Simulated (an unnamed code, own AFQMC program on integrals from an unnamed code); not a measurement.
# BNH₄ (singlet): AFQMC on the coupled-cluster ladder at scale of all distances = 1.000, 6-31G, part 2 of 2

unnamed code, Gaussian basis, and an in-house AFQMC program on its integrals; all values are calculated; 6-31G, frozen cores. The steps go on from the part before.

### 11 Phaseless AFQMC, single-determinant trial on RHF

It reads the integrals that the CCSD(T) run on this determinant wrote.

Started as:

```
$ afqmc ham --method phaseless --trial hf --walkers 360 --populations 1 --least-time 40 --time-step 0.005 --steps-per-block 20 --equilibration-blocks 112 --max-blocks 600 --target-error 0.00126 --factor-cut 1e-05 --seed 2042 --taylor-order 6
```

Log:

```text
orbitals 24  electrons 6 6  factors 175 of 386
reference energy -81.46230295 Eh
CCSD correlation -0.18790067 Eh in 8 cycles, weight of the determinant in the CISD state 0.9157
energy of the start -81.462303 Eh
 block  time / (1/Eh)  mean weight  energy / Eh
     1     0.100  1.0003  -81.502550
     2     0.200  1.0014  -81.538567
     3     0.300  1.0006  -81.555811
     4     0.400  1.0015  -81.578263
     5     0.500  1.0015  -81.590012
     6     0.600  1.0002  -81.607932
     7     0.700  1.0005  -81.616098
     8     0.800  1.0003  -81.625283
     9     0.900  1.0001  -81.624264
    10     1.000  1.0011  -81.635647
    15     1.500  0.9999  -81.651536
    29     2.900  1.0003  -81.641088
    43     4.300  0.9994  -81.638882
    57     5.700  0.9999  -81.667766
    71     7.100  1.0006  -81.669484
    85     8.500  0.9987  -81.657884
    99     9.900  0.9996  -81.667255
   113    11.300  1.0001  -81.666879
   127    12.700  1.0000  -81.646681
   141    14.100  0.9994  -81.653246
   155    15.500  1.0001  -81.673435
   169    16.900  0.9992  -81.664539
   183    18.300  1.0005  -81.671652
   197    19.700  0.9997  -81.659502
   211    21.100  1.0000  -81.651534
   225    22.500  0.9992  -81.650191
   239    23.900  1.0003  -81.666252
   253    25.300  0.9995  -81.647281
   267    26.700  0.9994  -81.645244
   281    28.100  0.9993  -81.643644
   295    29.500  0.9997  -81.633065
   309    30.900  0.9993  -81.643827
   323    32.300  1.0004  -81.656202
   337    33.700  1.0017  -81.662622
   351    35.100  0.9992  -81.669427
   365    36.500  0.9981  -81.651951
   379    37.900  0.9996  -81.631890
   393    39.300  0.9994  -81.653381
   407    40.700  1.0002  -81.641151
   421    42.100  1.0003  -81.670775
   435    43.500  1.0000  -81.685284
   449    44.900  0.9981  -81.639053
   463    46.300  1.0002  -81.662474
   477    47.700  1.0000  -81.653447
   491    49.100  0.9996  -81.662821
   505    50.500  0.9999  -81.652139
   519    51.900  0.9984  -81.653000
   533    53.300  1.0008  -81.665123
   547    54.700  1.0001  -81.655318
   561    56.100  1.0005  -81.668501
   575    57.500  1.0002  -81.663555
   589    58.900  0.9995  -81.653851
blocks merged  error / Eh  count
     1  0.000549  480
     2  0.000709  240
     4  0.000895  120
     8  0.001047  60
    16  0.001226  30
    32  0.001428  15
energy -81.657800 +/- 0.001226 Eh
```

Energy -2222.0219 ± 0.0334 eV. Caveats: constraint bias not in the error.

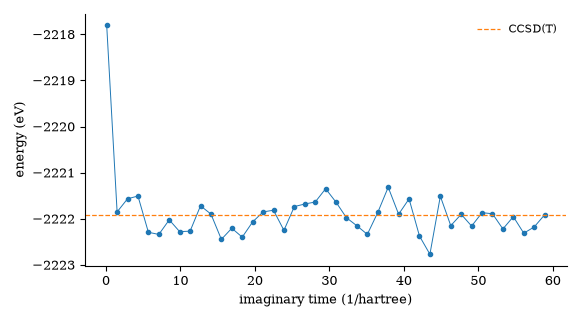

Block energies along the walk.

### 12 Free-projection AFQMC, CISD trial on RHF

It reads the integrals that the CCSD(T) run on this determinant wrote.

Started as:

```
$ afqmc ham --method free --trial cisd --walkers 180 --time-step 0.03 --max-blocks 80 --target-error 0.00042 --factor-cut 1e-05 --seed 1223 --times 0,0.21,0.42,0.81,1.2,1.8,2.4,3 --taylor-order 8
```

Log:

```text
orbitals 24  electrons 6 6  factors 175 of 386
reference energy -81.46230295 Eh
CCSD correlation -0.18790067 Eh in 8 cycles, weight of the determinant in the CISD state 0.9157
repeat  energy at the last time / Eh  error
    10  -81.653727  0.000611
    20  -81.654113  0.000390
    30  -81.653956  0.000334
time / (1/Eh)  energy / Eh  error  mean overlap
  0.00  -81.649998  0.000319  1.0908
  0.21  -81.652218  0.000289  1.0908
  0.42  -81.653208  0.000261  1.0933
  0.81  -81.654050  0.000172  1.1011
  1.20  -81.654600  0.000256  1.0901
  1.80  -81.654827  0.000305  1.1019
  2.40  -81.654871  0.000273  1.0986
  3.00  -81.653987  0.000326  1.1320
energy -81.653987 +/- 0.000326 Eh
```

Energy -2221.9182 ± 0.0089 eV. The run doesn't count as converged. Caveats: remainder of the start not in the error; start not forgotten.

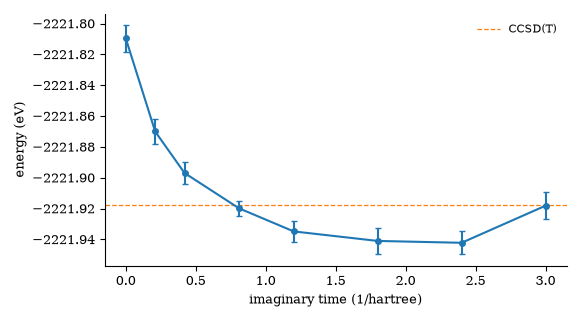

Energy against projection time, with error bars.

### 13 Free-projection AFQMC, CISD trial on RHF (settings varied)

It reads the integrals that the CCSD(T) run on this determinant wrote.

Started as:

```
$ afqmc ham --method free --trial cisd --walkers 100 --time-step 0.01 --max-blocks 30 --target-error 0.00084 --factor-cut 1e-05 --seed 3252 --times 0.0,0.5,1.0,2.0,3.0,4.0 --taylor-order 8
```

Log:

```text
orbitals 24  electrons 6 6  factors 175 of 386
reference energy -81.46230295 Eh
CCSD correlation -0.18790067 Eh in 8 cycles, weight of the determinant in the CISD state 0.9157
repeat  energy at the last time / Eh  error
    10  -81.653988  0.000920
    20  -81.654159  0.000502
    30  -81.653909  0.000371
time / (1/Eh)  energy / Eh  error  mean overlap
  0.00  -81.650262  0.000406  1.0921
  0.50  -81.654046  0.000276  1.0903
  1.00  -81.654376  0.000331  1.1060
  2.00  -81.654053  0.000321  1.1489
  3.00  -81.654511  0.000463  1.1402
  4.00  -81.653909  0.000371  1.1401
energy -81.653909 +/- 0.000371 Eh
```

Energy -2221.9160 ± 0.0101 eV. Caveats: remainder of the start not in the error.

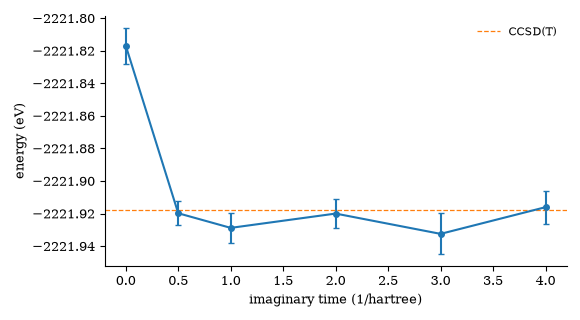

Energy against projection time, with error bars.

### 14 Phaseless AFQMC, first-order trial on RHF (settings varied)

It reads the integrals that the CCSD(T) run on this determinant wrote.

Started as:

```
$ afqmc ham --method phaseless --trial mp1 --walkers 20 --populations 1 --least-time 40 --time-step 0.005 --steps-per-block 5 --equilibration-blocks 120 --max-blocks 1600 --target-error 0.00084 --factor-cut 0.001 --seed 7333 --taylor-order 4
```

Log:

```text
orbitals 24  electrons 6 6  factors 114 of 386
reference energy -81.46230295 Eh
CCSD correlation -0.18790095 Eh in 8 cycles, weight of the determinant in the CISD state 0.9157
energy of the start -81.628042 Eh
 block  time / (1/Eh)  mean weight  energy / Eh
     1     0.025  0.9982  -81.628045
     2     0.050  1.0031  -81.628221
     3     0.075  1.0011  -81.628418
     4     0.100  1.0000  -81.628635
     5     0.125  0.9987  -81.628826
     6     0.150  1.0009  -81.629410
     7     0.175  0.9992  -81.630130
     8     0.200  0.9997  -81.630760
     9     0.225  0.9990  -81.632159
    10     0.250  1.0019  -81.632764
    44     1.100  1.0008  -81.647620
    87     2.175  1.0024  -81.649460
   130     3.250  1.0037  -81.651811
   173     4.325  0.9998  -81.661265
   216     5.400  0.9975  -81.653316
   259     6.475  1.0035  -81.687831
   302     7.550  0.9987  -81.649429
   345     8.625  1.0035  -81.648484
   388     9.700  1.0024  -81.651631
   431    10.775  0.9993  -81.653604
   474    11.850  0.9993  -81.647930
   517    12.925  0.9994  -81.648162
   560    14.000  0.9976  -81.662831
   603    15.075  1.0034  -81.659916
   646    16.150  1.0005  -81.652606
   689    17.225  1.0002  -81.651951
   732    18.300  0.9987  -81.653153
   775    19.375  0.9992  -81.661196
   818    20.450  0.9946  -81.661533
   861    21.525  1.0022  -81.651042
   904    22.600  0.9997  -81.675353
   947    23.675  0.9946  -81.669448
   990    24.750  1.0010  -81.661975
  1033    25.825  1.0023  -81.654271
  1076    26.900  0.9981  -81.660195
  1119    27.975  0.9999  -81.665045
  1162    29.050  1.0044  -81.669084
  1205    30.125  0.9990  -81.661929
  1248    31.200  0.9959  -81.656192
  1291    32.275  1.0004  -81.661122
  1334    33.350  1.0011  -81.661296
  1377    34.425  0.9981  -81.657972
  1420    35.500  1.0062  -81.663377
  1463    36.575  0.9991  -81.659594
  1506    37.650  0.9993  -81.668554
  1549    38.725  0.9990  -81.657439
  1592    39.800  1.0018  -81.651241
  1635    40.875  1.0006  -81.663067
  1678    41.950  0.9982  -81.650626
blocks merged  error / Eh  count
     1  0.000217  1600
     2  0.000292  800
     4  0.000400  400
     8  0.000536  200
    16  0.000669  100
    32  0.000851  50
    64  0.000893  25
   128  0.001007  12
energy -81.656852 +/- 0.000893 Eh
```

Hardware: 1 thread of Intel Xeon Platinum 8488C (Sapphire Rapids), shared host.

Energy -2221.9961 ± 0.0243 eV. Caveats: constraint bias not in the error.

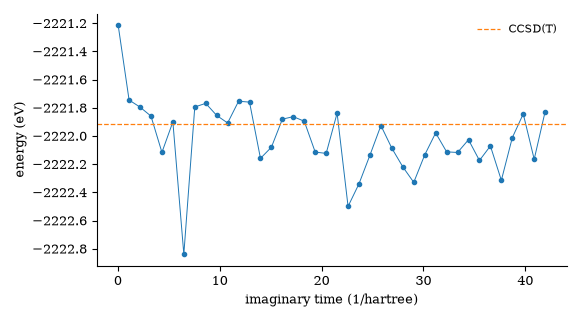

Block energies along the walk.

### 15 UHF

in.yaml reads:

```yaml
crystal:
  periodic: [false, false, false]
  atoms:
    - {symbol: B, position_ang: [0.000000, 0.000000, 0.767155]}
    - {symbol: N, position_ang: [0.000000, 0.000000, -0.617815]}
    - {symbol: H, position_ang: [0.000000, 1.046904, 1.347570]}
    - {symbol: H, position_ang: [0.000000, -1.046904, 1.347570]}
    - {symbol: H, position_ang: [0.000000, 0.841351, -1.169074]}
    - {symbol: H, position_ang: [0.000000, -0.841351, -1.169074]}
basis:
  gaussian: {orbitals: 6-31G}
magnetization: {spin_polarized: true, initial_magnetization: 0}
hamiltonian: {xc: hf}
output: {orbitals: {seedname: orbitals}}
```

Started as:

```
$ dft run in.yaml --threads 1 --pin off --events-out ev --progress --plain --max-ram 1382MiB
```

Log:

```text
Functional definition: HF
  name "HF"
  cite "Fock, Z. Phys. 61, 126 (1930) doi:10.1007/BF01340294"
  parent pbe
  exchange = exact_x
  correlation = 0
386 factors; integrals over basis functions are off by at most 2.6e-4 eV
mean field evaluation 1: about -2215.3049 eV, gradient 1.7e1 eV
mean field evaluation 2: about -2215.3022 eV, gradient 1.7e1 eV
mean field evaluation 4: about -2216.6895 eV, gradient 1.5e0 eV
mean field evaluation 8: about -2216.7022 eV, gradient 1.0e-5 eV
mean field -2216.70218995 eV, -81.4623029461 hartree, gradient 3.4e-5 eV, S^2 0.000000; 0 other end points of the search recorded, 0 dependent functions left out
reference -2216.70218995 eV, -81.4623029461 hartree; 8, 8 occupied and 18, 18 virtual orbitals, 386 factors
Total energy: -2216.70218995 eV, -81.4623029461 hartree
```

Wall time 0.15 s (1 thread of Intel Xeon Platinum 8488C (Sapphire Rapids), shared host).

From the report: ⟨S²⟩ of the determinant 0.000 (pure singlet: 0.00).

### 16 AFQMC on the ladder

On the RHF determinant, counted from CCSDT(Q) (a yardstick, not exact):

| level | energy (eV) | from CCSDT(Q) (meV) | statistical error (meV) |
| --- | --- | --- | --- |
| HF | -2216.7022 | +5237.1 |  |
| MP2 | -2221.2125 | +726.8 |  |
| CCSD | -2221.8152 | +124.1 |  |
| CCSD(T) | -2221.9179 | +21.4 |  |
| CCSDT(Q) | -2221.9393 | 0.0 |  |
| Phaseless AFQMC, CISD trial, step 0.005, 180 walkers | -2221.9409 | -1.6 | 8.7 |
| Phaseless AFQMC, single-determinant trial, step 0.005, 360 walkers | -2222.0219 | -82.6 | 33.4 |
| Free-projection AFQMC, CISD trial, step 0.01, 100 walkers | -2221.9160 | +23.3 | 10.1 |
| Phaseless AFQMC, first-order trial, step 0.005, 20 walkers | -2221.9961 | -56.8 | 24.3 |

The functionals' totals stand on their own zeros and serve differences with other points: PBE -2228.452 eV; r2SCAN -2230.187 eV; PBE0 -2228.819 eV; B3LYP -2231.956 eV; wB97M-V -2230.396 eV; B2PLYP -2228.223 eV.

### 17 Outcome

What follows sums up all 2 parts.

| quantity | value |
| --- | --- |
| CCSD(T) on RHF from CCSDT(Q) | +21.4 meV |
| Phaseless AFQMC, CISD trial on RHF from CCSDT(Q) | -1.6 ± 8.7 meV |
| Phaseless AFQMC, single-determinant trial on RHF from CCSDT(Q) | -82.6 ± 33.4 meV |

What this shows: On RHF the phaseless walk with the CISD trial lies -1.6 meV from CCSDT(Q), within three error bars. Error bars are statistical and leave out the constraint, the time step and what remains of the start.
